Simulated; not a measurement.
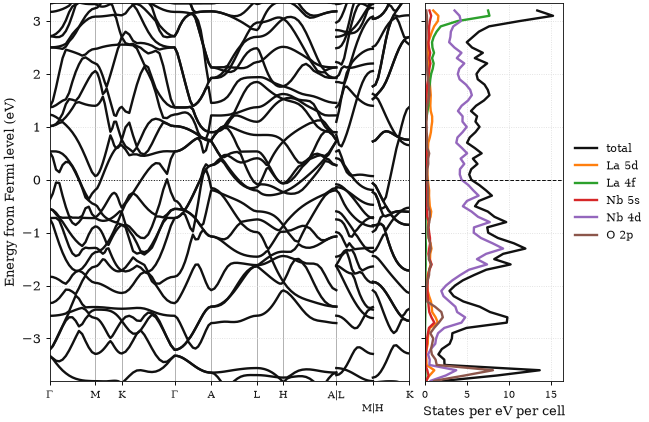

Band structure and density of states of LaNb4O, space group P6/mmm (No. 191), 6 atoms in the cell. Method: DFT PBE, scalar-relativistic, plane waves, PAW, no spin polarisation, 12×12×8 k mesh, Gaussian smearing of 0.1 eV. Energies are counted from the Fermi level. The partial curves are projected on Löwdin-orthogonalised atomic shells.

A metal: 5 bands cross the Fermi level along this path. Bands cross the Fermi level on every line of the path. At M the nearest levels lie 0.19 eV below and 0.07 eV above the Fermi level. The density of states at the Fermi level is about 6 per eV and cell (mean within 0.25 eV), or 1 per atom.

The structure is an invented one, so it need not be a known or stable phase. The electron count is odd and the run has no spin polarisation, so a magnetic state may lie lower.

Timing: the PBE single point behind this (6 atoms in its input) took 94 s of wall time on one thread of Arm Neoverse V2, with a peak memory of 0.83 GiB. The host was shared with other jobs. The program was a development build.
